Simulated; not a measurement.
## Single-point calculation, with input and output: C64H34

The run: single-point calculation of C64H34. Method and program: RKS PBE-QIDH/def2-SVPD.

Some settings of this run were made unusual or wrong on purpose. The geometry comes from this level: PBE-D4/def2-SVP.

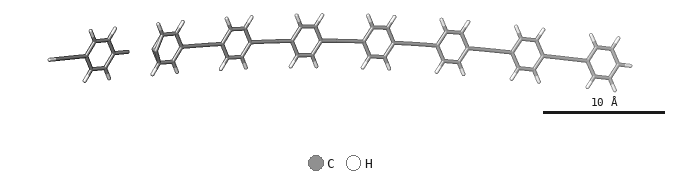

**Figure 1.** The structure as given in the input (stick view, seen at a tilt). Sticks are drawn by distance; a stretched bond gets none, so the picture shows separate pieces.

**Input file**
```yaml
crystal:
  periodic: [false, false, false]
  atoms:
    - {symbol: C, position_ang: [-27.601942, -0.112547, 0.620849]}
    - {symbol: C, position_ang: [-26.381752, -0.085132, 0.500673]}
    - {symbol: C, position_ang: [-24.962255, -0.053425, 0.361367]}
    - {symbol: C, position_ang: [-24.294740, 1.149800, 0.012291]}
    - {symbol: C, position_ang: [-22.908131, 1.181459, -0.123143]}
    - {symbol: C, position_ang: [-22.130108, 0.010053, 0.085365]}
    - {symbol: C, position_ang: [-20.717104, 0.041283, -0.049708]}
    - {symbol: C, position_ang: [-18.025468, 0.143202, 0.010552]}
    - {symbol: C, position_ang: [-18.075468, 0.093202, -0.289448]}
    - {symbol: C, position_ang: [-17.396775, 1.289528, -0.650402]}
    - {symbol: C, position_ang: [-16.009590, 1.315474, -0.767049]}
    - {symbol: C, position_ang: [-15.236223, 0.146313, -0.527444]}
    - {symbol: C, position_ang: [-13.821929, 0.172329, -0.636191]}
    - {symbol: C, position_ang: [-12.590698, 0.190092, -0.721056]}
    - {symbol: C, position_ang: [-11.174538, 0.203740, -0.804791]}
    - {symbol: C, position_ang: [-10.419379, -0.966177, -0.516459]}
    - {symbol: C, position_ang: [-9.029172, -0.952658, -0.584006]}
    - {symbol: C, position_ang: [-8.328185, 0.231062, -0.944062]}
    - {symbol: C, position_ang: [-6.910541, 0.244119, -0.996255]}
    - {symbol: C, position_ang: [-5.676588, 0.247634, -1.025403]}
    - {symbol: C, position_ang: [-4.257990, 0.241860, -1.038068]}
    - {symbol: C, position_ang: [-3.522763, 1.398337, -1.416810]}
    - {symbol: C, position_ang: [-2.130350, 1.392699, -1.410424]}
    - {symbol: C, position_ang: [-1.408089, 0.230993, -1.022895]}
    - {symbol: C, position_ang: [0.010271, 0.225730, -0.993941]}
    - {symbol: C, position_ang: [1.243678, 0.212054, -0.948847]}
    - {symbol: C, position_ang: [2.660075, 0.185641, -0.873045]}
    - {symbol: C, position_ang: [3.439508, 1.295779, -1.299029]}
    - {symbol: C, position_ang: [4.828589, 1.270429, -1.205516]}
    - {symbol: C, position_ang: [5.503028, 0.134915, -0.678984]}
    - {symbol: C, position_ang: [6.916693, 0.110944, -0.562450]}
    - {symbol: C, position_ang: [8.144771, 0.081811, -0.442146]}
    - {symbol: C, position_ang: [9.554036, 0.039542, -0.283380]}
    - {symbol: C, position_ang: [10.378007, 1.096214, -0.758956]}
    - {symbol: C, position_ang: [11.759489, 1.055530, -0.588700]}
    - {symbol: C, position_ang: [12.381017, -0.042490, 0.067048]}
    - {symbol: C, position_ang: [13.786851, -0.081715, 0.254667]}
    - {symbol: C, position_ang: [15.007786, -0.121480, 0.430944]}
    - {symbol: C, position_ang: [16.409708, -0.171748, 0.644906]}
    - {symbol: C, position_ang: [17.264309, 0.844726, 0.136995]}
    - {symbol: C, position_ang: [18.638968, 0.795415, 0.354506]}
    - {symbol: C, position_ang: [19.222717, -0.271372, 1.091166]}
    - {symbol: C, position_ang: [20.623461, -0.319899, 1.318726]}
    - {symbol: C, position_ang: [21.839322, -0.363803, 1.520975]}
    - {symbol: C, position_ang: [23.241536, -0.414870, 1.756901]}
    - {symbol: C, position_ang: [23.803702, -1.448085, 2.553039]}
    - {symbol: C, position_ang: [25.182731, -1.493022, 2.783507]}
    - {symbol: C, position_ang: [26.027718, -0.516299, 2.228880]}
    - {symbol: C, position_ang: [25.483265, 0.510869, 1.438824]}
    - {symbol: C, position_ang: [24.105599, 0.566285, 1.202250]}
    - {symbol: C, position_ang: [18.368190, -1.288658, 1.597429]}
    - {symbol: C, position_ang: [16.993934, -1.240563, 1.378762]}
    - {symbol: C, position_ang: [11.557172, -1.101537, 0.538199]}
    - {symbol: C, position_ang: [10.176433, -1.062004, 0.365943]}
    - {symbol: C, position_ang: [4.723591, -0.978129, -0.259588]}
    - {symbol: C, position_ang: [3.335351, -0.953907, -0.355658]}
    - {symbol: C, position_ang: [-2.143623, -0.928094, -0.651824]}
    - {symbol: C, position_ang: [-3.535409, -0.923108, -0.660183]}
    - {symbol: C, position_ang: [-9.083466, 1.398903, -1.239471]}
    - {symbol: C, position_ang: [-10.474082, 1.385664, -1.170888]}
    - {symbol: C, position_ang: [-15.915402, -1.050797, -0.169381]}
    - {symbol: C, position_ang: [-17.302450, -1.076794, -0.053372]}
    - {symbol: C, position_ang: [-22.800585, -1.194039, 0.434310]}
    - {symbol: C, position_ang: [-24.187205, -1.224521, 0.569219]}
    - {symbol: H, position_ang: [-28.677374, -0.136678, 0.726825]}
    - {symbol: H, position_ang: [-24.887203, 2.062358, -0.150778]}
    - {symbol: H, position_ang: [-22.400458, 2.119188, -0.393602]}
    - {symbol: H, position_ang: [-17.984332, 2.200487, -0.836295]}
    - {symbol: H, position_ang: [-15.495593, 2.247074, -1.045371]}
    - {symbol: H, position_ang: [-10.950239, -1.886812, -0.234293]}
    - {symbol: H, position_ang: [-8.455675, -1.862522, -0.355350]}
    - {symbol: H, position_ang: [-4.070377, 2.304543, -1.713238]}
    - {symbol: H, position_ang: [-1.572702, 2.294459, -1.701658]}
    - {symbol: H, position_ang: [2.928789, 2.181714, -1.703151]}
    - {symbol: H, position_ang: [5.420722, 2.136226, -1.535356]}
    - {symbol: H, position_ang: [9.908839, 1.952714, -1.264568]}
    - {symbol: H, position_ang: [12.386146, 1.879697, -0.959300]}
    - {symbol: H, position_ang: [16.824411, 1.676281, -0.432838]}
    - {symbol: H, position_ang: [19.289854, 1.587885, -0.042857]}
    - {symbol: H, position_ang: [23.139162, -2.210524, 2.985579]}
    - {symbol: H, position_ang: [25.604457, -2.299476, 3.403370]}
    - {symbol: H, position_ang: [27.112070, -0.555760, 2.412728]}
    - {symbol: H, position_ang: [26.141125, 1.278116, 1.001947]}
    - {symbol: H, position_ang: [23.675767, 1.368687, 0.584562]}
    - {symbol: H, position_ang: [18.808238, -2.119462, 2.168214]}
    - {symbol: H, position_ang: [16.343129, -2.033091, 1.776173]}
    - {symbol: H, position_ang: [12.026432, -1.956954, 1.045526]}
    - {symbol: H, position_ang: [9.549611, -1.885957, 0.736756]}
    - {symbol: H, position_ang: [5.234468, -1.862896, 0.146850]}
    - {symbol: H, position_ang: [2.742968, -1.819364, -0.025387]}
    - {symbol: H, position_ang: [-1.595779, -1.833410, -0.353148]}
    - {symbol: H, position_ang: [-4.093265, -1.824469, -0.368133]}
    - {symbol: H, position_ang: [-8.552751, 2.319891, -1.520771]}
    - {symbol: H, position_ang: [-11.047372, 2.296066, -1.397943]}
    - {symbol: H, position_ang: [-15.327797, -1.961528, 0.017432]}
    - {symbol: H, position_ang: [-17.816526, -2.008207, 0.225475]}
    - {symbol: H, position_ang: [-22.209065, -2.107065, 0.597979]}
    - {symbol: H, position_ang: [-24.695886, -2.161696, 0.839862]}
basis:
  gaussian: {orbitals: def2-SVPD, fitting: {mean_field: def2-universal-jkfit}, final_grid: {core_spheres: 20, valence_spheres: 16, degree: 47}}
hamiltonian: {xc: {name: PBE-QIDH}}
output: {forces: true}
```

Machine: 11 CPU threads, shared host.

Run as:
```bash
dft run in.yaml --threads 11 --pin off --events-out ev --progress --plain --max-ram 174080MiB --backend cuda --devices 0, --max-vram 75GiB
```

**Log**
```
Functional definition: PBE-QIDH
  name "PBE-QIDH"
  cite "Brémond, Sancho-García, Pérez-Jiménez & Adamo, J. Chem. Phys. 141, 031101 (2014) doi:10.1063/1.4890314"
  cite "Perdew, Burke & Ernzerhof, Phys. Rev. Lett. 77, 3865 (1996) doi:10.1103/PhysRevLett.77.3865"
  parameter a = 3^(-1/3)
  parameter c = 1/3
  exchange = (1 - a)*pbe_x + a*exact_x
  correlation = (1 - c)*pbe_c + c*(mp2_os + mp2_ss)
5412 factors; integrals over basis functions are off by at most 2.2e-1 eV
mean field evaluation 1: about -66186.7685 eV, gradient 1.1e2 eV
mean field evaluation 2: about -66186.7534 eV, gradient 1.1e2 eV
mean field evaluation 4: about -66205.4392 eV, gradient 6.1e1 eV
mean field evaluation 8: about -66224.4547 eV, gradient 7.3e0 eV
mean field evaluation 16: about -66224.9960 eV, gradient 2.8e-1 eV
mean field evaluation 32: about -66225.0007 eV, gradient 6.6e-3 eV
mean field evaluation 64: about -66162.1433 eV, gradient 1.1e2 eV
mean field evaluation 96: about -66204.9205 eV, gradient 4.7e1 eV
mean field -66225.00070544 eV, -2433.7238870070 hartree, gradient 9.6e-6 eV, S^2 0.000000; 4 other end points of the search recorded, 0 dependent functions left out; unrestricted orbitals would lower it
64 core orbitals not correlated: weight in the atoms' cores, before any rotation towards them, 0.996 or more for the frozen orbitals, at most 0.001 for the correlated occupied ones
reference -66225.00078824 eV, -2433.7238900502 hartree; 145, 145 occupied and 1343, 1343 virtual orbitals, 5412 factors
second order -262.87498945 eV of doubles, -0.00000000 eV of singles
the calculation of the forces begins
Total energy: -66312.62578473 eV, -2436.9440492767 hartree
Atom 0 at   -27.601942    -0.112547     0.620849 Å, force     0.395739     0.008241    -0.039055 eV/Å
Atom 1 at   -26.381752    -0.085132     0.500673 Å, force    -0.614832    -0.010959     0.065974 eV/Å
Atom 2 at   -24.962255    -0.053425     0.361367 Å, force    -0.034476     0.017708     0.071070 eV/Å
Atom 3 at   -24.294740     1.149800     0.012291 Å, force     0.498729    -0.383389    -0.047207 eV/Å
Atom 4 at   -22.908131     1.181459    -0.123143 Å, force    -0.277627     0.839553    -0.041034 eV/Å
Atom 5 at   -22.130108     0.010053     0.085365 Å, force     1.482159    -0.004582    -0.472417 eV/Å
Atom 6 at   -20.717104     0.041283    -0.049708 Å, force     0.089248    -0.107063     0.199178 eV/Å
Atom 7 at   -18.025468     0.143202     0.010552 Å, force   475.369136   463.895069  2955.080267 eV/Å
Atom 8 at   -18.075468     0.093202    -0.289448 Å, force  -491.779137  -465.333925 -2943.875669 eV/Å
Atom 9 at   -17.396775     1.289528    -0.650402 Å, force     8.843524    12.569426   -12.016914 eV/Å
Atom 10 at   -16.009590     1.315474    -0.767049 Å, force    -1.852191     0.816499    -0.738491 eV/Å
Atom 11 at   -15.236223     0.146313    -0.527444 Å, force     0.091316    -2.126267     0.446243 eV/Å
Atom 12 at   -13.821929     0.172329    -0.636191 Å, force     0.131072    -0.087062    -0.067463 eV/Å
Atom 13 at   -12.590698     0.190092    -0.721056 Å, force    -0.745228     0.035151     0.037710 eV/Å
Atom 14 at   -11.174538     0.203740    -0.804791 Å, force     0.657789     0.000659    -0.028648 eV/Å
Atom 15 at   -10.419379    -0.966177    -0.516459 Å, force    -0.120811     0.224584    -0.076949 eV/Å
Atom 16 at    -9.029172    -0.952658    -0.584006 Å, force     0.120005     0.271082    -0.051287 eV/Å
Atom 17 at    -8.328185     0.231062    -0.944062 Å, force    -0.748006    -0.009846     0.053444 eV/Å
Atom 18 at    -6.910541     0.244119    -0.996255 Å, force     1.160630    -0.001066    -0.035545 eV/Å
Atom 19 at    -5.676588     0.247634    -1.025403 Å, force    -1.230414    -0.002691     0.032330 eV/Å
Atom 20 at    -4.257990     0.241860    -1.038068 Å, force     0.846130    -0.005043    -0.001840 eV/Å
Atom 21 at    -3.522763     1.398337    -1.416810 Å, force    -0.174526    -0.245323     0.128608 eV/Å
Atom 22 at    -2.130350     1.392699    -1.410424 Å, force     0.163937    -0.241211     0.054320 eV/Å
Atom 23 at    -1.408089     0.230993    -1.022895 Å, force    -0.828302    -0.000613    -0.006646 eV/Å
Atom 24 at     0.010271     0.225730    -0.993941 Å, force     1.256838    -0.013580     0.043602 eV/Å
Atom 25 at     1.243678     0.212054    -0.948847 Å, force    -1.274420     0.011741    -0.046439 eV/Å
Atom 26 at     2.660075     0.185641    -0.873045 Å, force     0.855906    -0.017163     0.055483 eV/Å
Atom 27 at     3.439508     1.295779    -1.299029 Å, force    -0.190335    -0.219443     0.111968 eV/Å
Atom 28 at     4.828589     1.270429    -1.205516 Å, force     0.162653    -0.230446     0.100753 eV/Å
Atom 29 at     5.503028     0.134915    -0.678984 Å, force    -0.840872     0.011690    -0.061387 eV/Å
Atom 30 at     6.916693     0.110944    -0.562450 Å, force     1.270093    -0.030439     0.122808 eV/Å
Atom 31 at     8.144771     0.081811    -0.442146 Å, force    -1.273262     0.027236    -0.123674 eV/Å
Atom 32 at     9.554036     0.039542    -0.283380 Å, force     0.840388    -0.024827     0.099357 eV/Å
Atom 33 at    10.378007     1.096214    -0.758956 Å, force    -0.189721    -0.210005     0.102756 eV/Å
Atom 34 at    11.759489     1.055530    -0.588700 Å, force     0.145338    -0.220897     0.136124 eV/Å
Atom 35 at    12.381017    -0.042490     0.067048 Å, force    -0.830046     0.022826    -0.106499 eV/Å
Atom 36 at    13.786851    -0.081715     0.254667 Å, force     1.262710    -0.042049     0.181810 eV/Å
Atom 37 at    15.007786    -0.121480     0.430944 Å, force    -1.262838     0.040617    -0.182717 eV/Å
Atom 38 at    16.409708    -0.171748     0.644906 Å, force     0.836639    -0.032297     0.132180 eV/Å
Atom 39 at    17.264309     0.844726     0.136995 Å, force    -0.197635    -0.203881     0.099317 eV/Å
Atom 40 at    18.638968     0.795415     0.354506 Å, force     0.134595    -0.212457     0.152811 eV/Å
Atom 41 at    19.222717    -0.271372     1.091166 Å, force    -0.818747     0.030034    -0.130622 eV/Å
Atom 42 at    20.623461    -0.319899     1.318726 Å, force     1.242755    -0.044729     0.205221 eV/Å
Atom 43 at    21.839322    -0.363803     1.520975 Å, force    -1.221828     0.044924    -0.203137 eV/Å
Atom 44 at    23.241536    -0.414870     1.756901 Å, force     0.808011    -0.032732     0.138759 eV/Å
Atom 45 at    23.803702    -1.448085     2.553039 Å, force    -0.101310     0.190754    -0.143120 eV/Å
Atom 46 at    25.182731    -1.493022     2.783507 Å, force    -0.008153     0.113254    -0.083170 eV/Å
Atom 47 at    26.027718    -0.516299     2.228880 Å, force    -0.119748     0.005199    -0.020536 eV/Å
Atom 48 at    25.483265     0.510869     1.438824 Å, force    -0.042532    -0.112895     0.074067 eV/Å
Atom 49 at    24.105599     0.566285     1.202250 Å, force    -0.154898    -0.178187     0.098399 eV/Å
Atom 50 at    18.368190    -1.288658     1.597429 Å, force     0.187171     0.199057    -0.101100 eV/Å
Atom 51 at    16.993934    -1.240563     1.378762 Å, force    -0.141493     0.219584    -0.150330 eV/Å
Atom 52 at    11.557172    -1.101537     0.538199 Å, force     0.181622     0.212145    -0.090744 eV/Å
Atom 53 at    10.176433    -1.062004     0.365943 Å, force    -0.146149     0.222472    -0.137655 eV/Å
Atom 54 at     4.723591    -0.978129    -0.259588 Å, force     0.179265     0.227529    -0.070161 eV/Å
Atom 55 at     3.335351    -0.953907    -0.355658 Å, force    -0.164295     0.227947    -0.130625 eV/Å
Atom 56 at    -2.143623    -0.928094    -0.651824 Å, force     0.162754     0.245093    -0.046892 eV/Å
Atom 57 at    -3.535409    -0.923108    -0.660183 Å, force    -0.169084     0.245479    -0.120383 eV/Å
Atom 58 at    -9.083466     1.398903    -1.239471 Å, force     0.128228    -0.259000     0.022154 eV/Å
Atom 59 at   -10.474082     1.385664    -1.170888 Å, force    -0.109296    -0.234227     0.104848 eV/Å
Atom 60 at   -15.915402    -1.050797    -0.169381 Å, force     1.461954     1.695018    -0.310130 eV/Å
Atom 61 at   -17.302450    -1.076794    -0.053372 Å, force     7.857608   -12.328888     0.146656 eV/Å
Atom 62 at   -22.800585    -1.194039     0.434310 Å, force    -0.213710    -0.816262     0.323237 eV/Å
Atom 63 at   -24.187205    -1.224521     0.569219 Å, force     0.474284     0.366976    -0.204608 eV/Å
Atom 64 at   -28.677374    -0.136678     0.726825 Å, force     0.478355     0.010852    -0.047542 eV/Å
Atom 65 at   -24.887203     2.062358    -0.150778 Å, force     0.267992    -0.399213     0.068387 eV/Å
Atom 66 at   -22.400458     2.119188    -0.393602 Å, force    -0.362225    -0.398720     0.112458 eV/Å
Atom 67 at   -17.984332     2.200487    -0.836295 Å, force     0.152607    -0.467341    -0.175610 eV/Å
Atom 68 at   -15.495593     2.247074    -1.045371 Å, force    -0.363706    -0.153958     0.991048 eV/Å
Atom 69 at   -10.950239    -1.886812    -0.234293 Å, force     0.206343     0.385976    -0.126012 eV/Å
Atom 70 at    -8.455675    -1.862522    -0.355350 Å, force    -0.251851     0.392851    -0.087894 eV/Å
Atom 71 at    -4.070377     2.304543    -1.713238 Å, force     0.228717    -0.372317     0.128315 eV/Å
Atom 72 at    -1.572702     2.294459    -1.701658 Å, force    -0.236914    -0.381160     0.112430 eV/Å
Atom 73 at     2.928789     2.181714    -1.703151 Å, force     0.215485    -0.365955     0.170455 eV/Å
Atom 74 at     5.420722     2.136226    -1.535356 Å, force    -0.250042    -0.361768     0.132746 eV/Å
Atom 75 at     9.908839     1.952714    -1.264568 Å, force     0.196125    -0.360267     0.214148 eV/Å
Atom 76 at    12.386146     1.879697    -0.959300 Å, force    -0.262272    -0.347645     0.155284 eV/Å
Atom 77 at    16.824411     1.676281    -0.432838 Å, force     0.187138    -0.353404     0.242784 eV/Å
Atom 78 at    19.289854     1.587885    -0.042857 Å, force    -0.273320    -0.336493     0.168661 eV/Å
Atom 79 at    23.139162    -2.210524     2.985579 Å, force     0.291042     0.327672    -0.185862 eV/Å
Atom 80 at    25.604457    -2.299476     3.403370 Å, force    -0.177161     0.353228    -0.271148 eV/Å
Atom 81 at    27.112070    -0.555760     2.412728 Å, force    -0.468209     0.017942    -0.080060 eV/Å
Atom 82 at    26.141125     1.278116     1.001947 Å, force    -0.279164    -0.335424     0.192586 eV/Å
Atom 83 at    23.675767     1.368687     0.584562 Å, force     0.191542    -0.346201     0.268448 eV/Å
Atom 84 at    18.808238    -2.119462     2.168214 Å, force    -0.185127     0.353798    -0.242574 eV/Å
Atom 85 at    16.343129    -2.033091     1.776173 Å, force     0.275050     0.336289    -0.168497 eV/Å
Atom 86 at    12.026432    -1.956954     1.045526 Å, force    -0.196034     0.361869    -0.213013 eV/Å
Atom 87 at     9.549611    -1.885957     0.736756 Å, force     0.262530     0.346415    -0.157075 eV/Å
Atom 88 at     5.234468    -1.862896     0.146850 Å, force    -0.216198     0.370881    -0.164566 eV/Å
Atom 89 at     2.742968    -1.819364    -0.025387 Å, force     0.249559     0.357682    -0.139250 eV/Å
Atom 90 at    -1.595779    -1.833410    -0.353148 Å, force    -0.232354     0.383241    -0.115474 eV/Å
Atom 91 at    -4.093265    -1.824469    -0.368133 Å, force     0.232423     0.371256    -0.126605 eV/Å
Atom 92 at    -8.552751     2.319891    -1.520771 Å, force    -0.234507    -0.397463     0.111772 eV/Å
Atom 93 at   -11.047372     2.296066    -1.397943 Å, force     0.227637    -0.379936     0.105164 eV/Å
Atom 94 at   -15.327797    -1.961528     0.017432 Å, force    -0.533369     0.402780     0.267233 eV/Å
Atom 95 at   -17.816526    -2.008207     0.225475 Å, force    -0.405895     1.179178     0.389208 eV/Å
Atom 96 at   -22.209065    -2.107065     0.597979 Å, force    -0.387304     0.384158    -0.063672 eV/Å
Atom 97 at   -24.695886    -2.161696     0.839862 Å, force     0.230804     0.407093    -0.124632 eV/Å
Dipole moment:     2.918687    -0.010286    -0.044152 e Å
```

**Outcome**

| quantity | value |
| --- | --- |
| outcome | converged |
| total energy | −66312.6258 eV |
| mean-field energy | −66225.0008 eV |
| SCF solution under orbital rotations | stable within restricted orbitals |
| largest force (length of the vector) | 3028.807 eV/Å |
| dipole moment | 14.02 D |
| wall time | 2.4 min (CPU time 5 min) |
| peak memory | 37 GiB |

**Diagnosis**

A setting was made wrong on purpose: two atoms are placed far too close. The program still converged, but the numbers can't be taken as results for the intended system.

Hardware: one NVIDIA H100 GPU, with 11 threads of AMD EPYC 7R13. The machine was shared, and the program was a development build.
